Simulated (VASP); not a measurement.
# Te2Pt (Moncheite) with PBE + D3(BJ): from relaxation to properties, part 4 of 4

Aim: relax Te2Pt (Moncheite) with PBE + D3(BJ), compute its properties on that cell and hold them against experiment. The start is a cell from a database of measured crystal structures.

VASP 6.6.1, plane waves and PAW; the level of theory is named at each step.

Still holding for the runs below: The k-mesh is coarse for a metal.

So far. Step 5 (Total and projected DOS (PBE + D3(BJ))): The finer mesh and the other smearing move the Fermi level by +0.04 eV from the 6×6×4 run, a small shift, which tests the Fermi level alone. Of the states within 0.3 eV of the Fermi level, the largest shares in the PAW spheres are Te p 30 % and Pt d 29 %. The rest lies in smaller channels or between the spheres. The relaxed cell has a = 4.046, c = 5.124 Å (conventional setting).

The database entry behind the starting cell differs from later determinations by our own check (about 0.4 % short, ideal inner coordinate), so it need not match the best structure at ambient conditions.

## 7. Core levels (PBE + D3(BJ))

Level of this step: PBE with D3(BJ); plane waves and PAW (Te, Pt) (VASP).

Core levels shift with the potential at each site, so they tell like atoms on unlike sites apart.

File INCAR:

```
SYSTEM = Te2Pt
PREC = Accurate
ENCUT = 400
EDIFF = 1E-06
NELM = 100
ISMEAR = 0
SIGMA = 0.05
LREAL = .FALSE.
ALGO = Normal
GGA = PE
IVDW = 12
NBANDS = 17
LORBIT = 11
LWAVE = .FALSE.
LCHARG = .FALSE.
KPAR = 2
ICORELEVEL = 1
```

File POSCAR:

```
Te2Pt
1.0
    4.0457316313      0.0000000000      0.0000000000
   -2.0228658157      3.5037063697      0.0000000000
    0.0000000000      0.0000000000      5.1244101219
Te Pt
2 1
Direct
    0.3333333333      0.6666666667      0.2653140221
    0.6666666667      0.3333333333      0.7346859779
    0.0000000000      0.0000000000      0.0000000000
```

File KPOINTS:

```
Automatic mesh
0
Gamma
6 6 4
0 0 0
```

PAW data sets: Te and Pt (PBE family, release 64).

Run with:

```sh
$ mpirun -np 2 vasp_std
```

The program printed:

```text
[... set-up lines as in an earlier step ...]
 entering main loop
       N       E                     dE             d eps       ncg     rms          rms(c)
DAV:   1     0.877540779165E+02    0.87754E+02   -0.80233E+03   840   0.882E+02
DAV:   2    -0.104370857320E+02   -0.98191E+02   -0.95238E+02  1062   0.183E+02
DAV:   3    -0.138423297845E+02   -0.34052E+01   -0.33884E+01   949   0.349E+01
DAV:   4    -0.138877825477E+02   -0.45453E-01   -0.45443E-01  1128   0.450E+00
DAV:   5    -0.138884785197E+02   -0.69597E-03   -0.69596E-03  1011   0.439E-01    0.133E+01
DAV:   6    -0.136333732155E+02    0.25511E+00   -0.21016E+00   856   0.122E+01    0.853E+00
DAV:   7    -0.135402418759E+02    0.93131E-01   -0.53003E-01   846   0.687E+00    0.375E+00
DAV:   8    -0.135135716050E+02    0.26670E-01   -0.72736E-02   883   0.227E+00    0.886E-01
DAV:   9    -0.135123117344E+02    0.12599E-02   -0.81278E-03   926   0.731E-01    0.367E-01
DAV:  10    -0.135123686272E+02   -0.56893E-04   -0.11131E-03   942   0.202E-01    0.799E-02
DAV:  11    -0.135123659105E+02    0.27167E-05   -0.12683E-04  1016   0.737E-02    0.685E-02
DAV:  12    -0.135123699073E+02   -0.39968E-05   -0.68542E-06   925   0.168E-02    0.412E-02
DAV:  13    -0.135123692381E+02    0.66925E-06   -0.63287E-06   841   0.193E-02
   1 F= -.15205075E+02 E0= -.15204644E+02  d E =-.862764E-03
```

Elapsed: 4.8 s, on 2 MPI ranks of AMD EPYC 9R45, shared host; peak memory 0.32 GiB; 8.7 s of CPU time.

OUTCAR, selected parts (step 7):

```text
   NELECT =      22.0000    total number of electrons

 the core state eigenenergies are
   1-  1s -31608.1395  2s  -4835.6753  2p  -4339.0759  3s   -951.8755  3p   -790.5336
       3d   -546.7833  4s   -151.3583  4p   -101.3951  4d    -28.7091
   2-  1s -31608.1395  2s  -4835.6753  2p  -4339.0759  3s   -951.8755  3p   -790.5336
       3d   -546.7833  4s   -151.3583  4p   -101.3951  4d    -28.7091
   3-  1s -78390.1596  2s -13759.8218  2p -11920.0908  3s  -3223.6916  3p  -2688.1923
       3d  -2108.5636  4s   -684.0133  4p   -508.4591  4d   -295.5354  4f    -58.9492
       5s    -90.4523  5p    -44.5700

 E-fermi :   8.8348

 k-point     2 :       0.1667   -0.0000    0.0000
  band No.  band energies     occupation
    ...
      7       4.9827      2.00000
      8       5.7603      2.00000
      9       6.9666      2.00000
     10       7.5178      2.00000
     11       8.4732      2.00000
     12      10.3464      0.00000
     13      10.7502      0.00000
     14      12.7184      0.00000
     15      13.5914      0.00000
     16      15.1975      0.00000
    ...

 Edisp (eV)   -1.69271

  Total       0.02023     0.02023     0.03266    -0.00000     0.00000     0.00000
  in kB       0.44610     0.44610     0.72041    -0.00000     0.00000     0.00000
  external pressure =        0.54 kB  Pullay stress =        0.00 kB

 POSITION                                       TOTAL-FORCE (eV/Angst)
 -----------------------------------------------------------------------------------
     -0.00000      2.33580      1.35958         0.000000     -0.000000     -0.000986
      2.02287      1.16790      3.76483        -0.000000      0.000000      0.000986
      0.00000      0.00000      0.00000        -0.000000      0.000000      0.000000
 -----------------------------------------------------------------------------------
    total drift:                                0.000000     -0.000000     -0.000000

  FREE ENERGIE OF THE ION-ELECTRON SYSTEM (eV)
  ---------------------------------------------------
  free  energy   TOTEN  =       -15.2050749115 eV

  energy  without entropy=      -15.2042121470  energy(sigma->0) =      -15.20464353

[... 12 parts as in an earlier step ...]

[... 4 further parts left out ...]
```

These are scalar-relativistic Kohn-Sham levels of the ground state, with no core hole, so they are not binding energies.

Numbers from this step:

```yaml
scf_cycles: 13
irreducible_k_points: 24
free_energy_toten: -15.21 eV
fermi_energy: 8.835 eV
pressure: 0.05375 GPa
```

Kohn-Sham core levels. Core levels, by row:

| atom | shell | level below the Fermi level (eV) |
| --- | --- | --- |
| Te1 | 1s | 31617 |
| Te1 | 2s | 4845 |
| Te1 | 2p | 4348 |
| Te1 | 3s | 960.7 |
| Te1 | 3p | 799.4 |
| Te1 | 3d | 555.6 |
| Te1 | 4s | 160.2 |
| Te1 | 4p | 110.2 |
| Te1 | 4d | 37.54 |
| Te2 | 1s | 31617 |
| Te2 | 2s | 4845 |
| Te2 | 2p | 4348 |
| Te2 | 3s | 960.7 |
| Te2 | 3p | 799.4 |
| Te2 | 3d | 555.6 |
| Te2 | 4s | 160.2 |
| Te2 | 4p | 110.2 |
| Te2 | 4d | 37.54 |
| Pt3 | 1s | 78399 |
| Pt3 | 2s | 13769 |
| Pt3 | 2p | 11929 |
| Pt3 | 3s | 3233 |
| Pt3 | 3p | 2697 |
| Pt3 | 3d | 2117 |
| Pt3 | 4s | 692.8 |
| Pt3 | 4p | 517.3 |
| Pt3 | 4d | 304.4 |
| Pt3 | 4f | 67.78 |
| Pt3 | 5s | 99.29 |
| Pt3 | 5p | 53.4 |

Atoms of one element give levels within 0.1 eV of each other.

## 8. Bands along the symmetry lines (PBE + D3(BJ) + SOC)

This step: PBE with D3(BJ), spin-orbit coupling; plane waves and PAW (Te, Pt) (VASP 6.6.1).

The mesh alone shows little of the dispersion and can miss band extrema, so KPOINTS_OPT adds a path through the symmetry points after the self-consistent cycle. Spin-orbit coupling needs spinors and the noncollinear program, where each band holds one electron.

INCAR, as its differences from that of step 7:

```diff
@@ -11,3 +11,9 @@
 IVDW = 12
-NBANDS = 17
+LNONCOLLINEAR = .TRUE.
+MAGMOM = 0 0 0 0 0 0 0 0 0
+NBANDS = 34
+GGA_COMPAT = .FALSE.
+LASPH = .TRUE.
+LSORBIT = .TRUE.
+LMAXMIX = 4
 LORBIT = 11
@@ -16,2 +22 @@
 KPAR = 2
-ICORELEVEL = 1
```

POSCAR is that of step 7.

File KPOINTS:

```
Automatic mesh
0
Gamma
5 5 3
0 0 0
```

File KPOINTS_OPT:

```
Line mode
16
Line-mode
Reciprocal
  0.00000000   0.00000000   0.00000000 GAMMA
  0.50000000   0.00000000   0.00000000 M

  0.50000000   0.00000000   0.00000000 M
  0.33333333   0.33333333   0.00000000 K

  0.33333333   0.33333333   0.00000000 K
  0.00000000   0.00000000   0.00000000 GAMMA

  0.00000000   0.00000000   0.00000000 GAMMA
  0.00000000   0.00000000   0.50000000 A

  0.00000000   0.00000000   0.50000000 A
  0.50000000   0.00000000   0.50000000 L

  0.50000000   0.00000000   0.50000000 L
  0.33333333   0.33333333   0.50000000 H

  0.33333333   0.33333333   0.50000000 H
  0.00000000   0.00000000   0.50000000 A

  0.50000000   0.00000000   0.50000000 L
  0.50000000   0.00000000   0.00000000 M

  0.33333333   0.33333333   0.00000000 K
  0.33333333   0.33333333   0.50000000 H
```

Run with:

```sh
$ mpirun -np 2 vasp_ncl
```

The program printed:

```text
[... set-up lines as in an earlier step ...]
 entering main loop
       N       E                     dE             d eps       ncg     rms          rms(c)
DAV:   1     0.907025949122E+02    0.90703E+02   -0.77262E+03   840   0.892E+02
DAV:   2    -0.931613126639E+01   -0.10002E+03   -0.94651E+02   984   0.185E+02
DAV:   3    -0.143540516979E+02   -0.50379E+01   -0.49368E+01   958   0.402E+01
DAV:   4    -0.144341938075E+02   -0.80142E-01   -0.80075E-01   960   0.572E+00
DAV:   5    -0.144359237361E+02   -0.17299E-02   -0.17298E-02   988   0.819E-01    0.147E+01
DAV:   6    -0.141760473407E+02    0.25988E+00   -0.18425E+00   854   0.131E+01    0.101E+01
DAV:   7    -0.140733561214E+02    0.10269E+00   -0.41451E-01   852   0.694E+00    0.476E+00
DAV:   8    -0.140555296675E+02    0.17826E-01   -0.51727E-02   894   0.160E+00    0.142E+00
DAV:   9    -0.140507399929E+02    0.47897E-02   -0.11103E-02   868   0.105E+00    0.502E-01
DAV:  10    -0.140508274152E+02   -0.87422E-04   -0.17523E-03   958   0.267E-01    0.163E-01
DAV:  11    -0.140508720671E+02   -0.44652E-04   -0.14635E-04   888   0.827E-02    0.631E-02
DAV:  12    -0.140508791894E+02   -0.71223E-05   -0.46183E-05   936   0.430E-02    0.468E-02
DAV:  13    -0.140508770885E+02    0.21009E-05   -0.23407E-06   888   0.115E-02    0.213E-02
DAV:  14    -0.140508783592E+02   -0.12707E-05   -0.93688E-07   684   0.668E-03    0.115E-02
DAV:  15    -0.140508787179E+02   -0.35871E-06   -0.28623E-07   562   0.364E-03
   1 F= -.15743584E+02 E0= -.15742658E+02  d E =-.185283E-02  mag=     0.0000    -0.0000    -0.0000
 Start KPOINTS_OPT (optional k-point list driver)
k-point batch [1-12\144]
       N       E                     dE             ncg
DAV:   1     0.228558040738E+04    0.66951E+03      816
DAV:   2     0.103165043052E+04   -0.12539E+04      996
DAV:   3     0.966562823627E+03   -0.65088E+02     1002
DAV:   4     0.965455543627E+03   -0.11073E+01      948
DAV:   5     0.965429059713E+03   -0.26484E-01      968
DAV:   6     0.965428039179E+03   -0.10205E-02      992
DAV:   7     0.965428020973E+03   -0.18206E-04      974
DAV:   8     0.965428020159E+03   -0.81389E-06      672
[...]
k-point batch [133-144\144]
       N       E                     dE             ncg
DAV:   1     0.211802946250E+04   -0.56867E+04      832
DAV:   2     0.896689433529E+03   -0.12213E+04     1008
DAV:   3     0.846259227896E+03   -0.50430E+02      986
DAV:   4     0.845488640992E+03   -0.77059E+00     1030
DAV:   5     0.845471404655E+03   -0.17236E-01     1000
DAV:   6     0.845470727704E+03   -0.67695E-03     1040
DAV:   7     0.845470700782E+03   -0.26923E-04      976
DAV:   8     0.845470699512E+03   -0.12693E-05      772
DAV:   9     0.845470699446E+03   -0.66225E-07      712
```

Run time: 70 s. Hardware: 2 MPI ranks; peak memory 0.56 GiB; 2.3 min of CPU time.

Parts of OUTCAR (step 8):

```text
   k-points           NKPTS =     12   k-points in BZ     NKDIM =     12   number of bands    NBANDS=     34

   NELECT =      22.0000    total number of electrons

 E-fermi :   8.7827

 k-point     1 :       0.0000    0.0000    0.0000
  band No.  band energies     occupation
    ...
     16       6.3152      1.00000
     17       7.7861      1.00000
     18       7.7861      1.00000
     19       8.7490      0.82960
     20       8.7490      0.82960
     21       9.6127      0.00000
     22       9.6127      0.00000
     23       9.7213      0.00000
     24       9.7213      0.00000
     25      10.5407      0.00000
    ...

 Edisp (eV)   -1.69271

  Total       0.17760     0.17760     0.20806    -0.00000     0.00000     0.00000
  in kB       3.91732     3.91732     4.58913    -0.00000     0.00000     0.00000
  external pressure =        4.14 kB  Pullay stress =        0.00 kB

 POSITION                                       TOTAL-FORCE (eV/Angst)
 -----------------------------------------------------------------------------------
     -0.00000      2.33580      1.35958         0.000000     -0.000000      0.025986
      2.02287      1.16790      3.76483        -0.000000      0.000000     -0.025986
      0.00000      0.00000      0.00000        -0.000000      0.000000      0.000000
 -----------------------------------------------------------------------------------
    total drift:                                0.000000     -0.000000     -0.000000

  FREE ENERGIE OF THE ION-ELECTRON SYSTEM (eV)
  ---------------------------------------------------
  free  energy   TOTEN  =       -15.7435843914 eV

  energy  without entropy=      -15.7417315609  energy(sigma->0) =      -15.74265798

 Spin-Orbit-Coupling matrix elements
 Ion:    1  E_soc:     -0.1954360
 Ion:    2  E_soc:     -0.1954360
 Ion:    3  E_soc:     -0.6753334

 magnetization (x)
# of ion       s       p       d       tot
------------------------------------------
    1        0.000   0.000   0.000   0.000
    2        0.000   0.000  -0.000  -0.000
    3       -0.000   0.000   0.000   0.000
--------------------------------------------------
tot         -0.000   0.000  -0.000  -0.000

 magnetization (y)
# of ion       s       p       d       tot
------------------------------------------
    1       -0.000   0.000   0.000   0.000
    2       -0.000   0.000   0.000   0.000
    3        0.000   0.000   0.000   0.000
--------------------------------------------------
tot         -0.000   0.000   0.000   0.000

 magnetization (z)
# of ion       s       p       d       tot
------------------------------------------
    1        0.000   0.000   0.000   0.000
    2        0.000   0.000   0.000   0.000
    3        0.000   0.000   0.000   0.000
--------------------------------------------------
tot          0.000   0.000   0.000   0.000

[... 6 parts as in an earlier step ...]

[... 10 further parts left out ...]
```

LASPH is switched on together with spin-orbit coupling, so the change from the scalar run holds both.

This step gave:

```
SCF cycles              : 15
bands                   : 34
irreducible k-points    : 12
free energy (TOTEN)     : -15.74 eV
energy at zero smearing : -15.74 eV
Fermi energy            : 8.783 eV
pressure                : 0.4141 GPa
```

On-site spin-orbit energy by atom:

| atom | on-site spin-orbit energy (eV) |
| --- | --- |
| Te1 | -0.195 |
| Te2 | -0.195 |
| Pt3 | -0.675 |

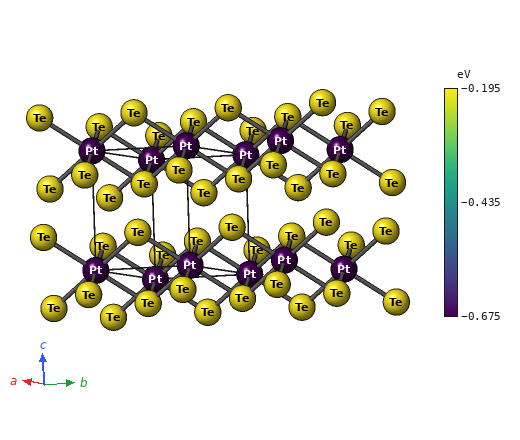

Atoms coloured by on-site spin-orbit energy. 1×2×1 cells are drawn. Some periodic images of atoms are drawn too.

Electronic bands along the path, in eV, zero at the Fermi level; # counts the bands kept:

| point | #15 | #16 | #17 | #18 | #19 | #20 | #21 | #22 |
| --- | --- | --- | --- | --- | --- | --- | --- | --- |
| Γ | -0.03 | -0.03 | 0.83 | 0.83 | 0.94 | 0.94 | 1.76 | 1.76 |
| M | -3.08 | -3.08 | -2.65 | -2.65 | 0.18 | 0.18 | 2.66 | 2.66 |
| K | -1.82 | -1.82 | -1.64 | -1.64 | -0.14 | -0.14 | -0.06 | -0.06 |
| Γ | -0.03 | -0.03 | 0.83 | 0.83 | 0.94 | 0.94 | 1.76 | 1.76 |
| A | -1.30 | -1.30 | -0.89 | -0.89 | 2.16 | 2.16 | 2.41 | 2.41 |
| L | -2.35 | -2.35 | -0.57 | -0.57 | 0.33 | 0.33 | 1.44 | 1.44 |
| H | -2.57 | -2.57 | -2.39 | -2.39 | 2.53 | 2.53 | 2.80 | 2.80 |
| A | -1.30 | -1.30 | -0.89 | -0.89 | 2.16 | 2.16 | 2.41 | 2.41 |
| jump to L | -2.35 | -2.35 | -0.57 | -0.57 | 0.33 | 0.33 | 1.44 | 1.44 |
| M | -3.08 | -3.08 | -2.65 | -2.65 | 0.18 | 0.18 | 2.66 | 2.66 |
| jump to K | -1.82 | -1.82 | -1.64 | -1.64 | -0.14 | -0.14 | -0.06 | -0.06 |
| H | -2.57 | -2.57 | -2.39 | -2.39 | 2.53 | 2.53 | 2.80 | 2.80 |

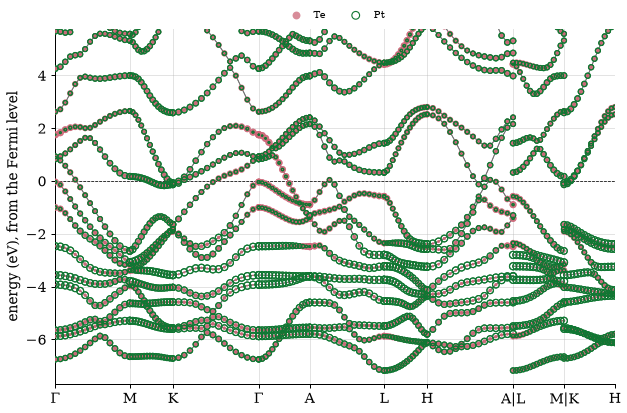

Electronic bands along the path; dots are coloured as in the legend, and their area grows with the weight.

At these settings, which differ from those of the relaxation, the cell is under a pressure of 0.4 GPa.

## 9. What came out

```
relaxed volume                            : 24.21 Å³/atom
relaxed conventional cell a, b, c         : 4.046, 4.046, 5.124 Å; angles 90.0, 90.0, 120.0°
space group after relaxing, within 0.02 Å : P-3m1 (No. 164)
band gap                                  : none, a metal
DOS at the Fermi level                    : 1.01 states/eV/cell
highest zone-centre mode                  : 171 cm⁻¹
shallowest level of the frozen cores      : Te1 4d, 37.5 eV deep
band gap (PBE + D3(BJ) + SOC)             : none, a metal
```

With PBE + D3(BJ), Te2Pt (Moncheite) relaxes to 24.21 Å³/atom in space group P-3m1 (held by the symmetry of the run) and comes out as a metal. Against the listed cell the volume lies +0.3 % (a +0.9 %, c -1.5 %). Bands along the symmetry lines (PBE + D3(BJ)): Of the bands kept, 3 cross the Fermi level on this path. Vibrations at Γ (PBE + D3(BJ)): The highest mode in this list at Γ, 170.9 cm⁻¹, has its largest share on Pt (57 % of the kinetic energy). Bands along the symmetry lines (PBE + D3(BJ) + SOC): Of the bands kept, 6 cross the Fermi level on this path (spinor bands, one electron each). LASPH was switched on together with spin-orbit coupling, so shifts put down to the coupling hold both changes. The k-sampling is coarse for a metal, so the Fermi level, pressures and the shape of the cell carry errors. Modes at Γ alone can't show that the crystal is stable at other wave vectors. No search among competing phases was made, and a listed structure need not be the one stable at ambient conditions. All values are for a static lattice at zero temperature.

Calculation against experiment:

```
              quantity  measured  PBE with D3(BJ)
lattice constant a (Å)     4.025   4.046 (+0.5 %)
lattice constant c (Å)     5.224   5.124 (-1.9 %)
 Raman mode, Eg (cm⁻¹)       110     105 (-4.9 %)
Raman mode, A1g (cm⁻¹)       157     154 (-1.8 %)
```

Measured values from arxiv:2312.15371 (2024) and arxiv:1607.03643 (2016).

How well it matches: The lattice constant a is off by +0.5 %: good agreement. The lattice constant c is off by -1.9 %: fair agreement. The Raman mode is off by -4.9 %: fair agreement. The Raman mode is off by -1.8 %: good agreement. The grades are ours: good and fair within 0.7 and 1.5 % for the lattice constant a, 0.8 and 2 % for the lattice constant c and 3 and 7 % for the Raman mode. For lattice constants and Raman mode the calculation has a static lattice, without zero-point motion or thermal expansion (measured at up to 300 K).

[Lines on the potential files, build, host, timing and source positions are cut from VASP's logs without a mark.]

[Logs are printed without paths, hosts, clocks, repeated set-up lines and the standing remarks that a program may print on its own settings, such as how far it seeks lower states.]

[Hosts, paths, dates, database ids (printed as entryN), source tags and the programs' standing remarks are cut or masked in the printed files.]

[A measured line is paired with the nearest computed mode of its activity, which favours agreement.]

[In band tables of VASP the shares of atoms and orbitals are scaled to a sum of 1 inside the atoms' spheres.]
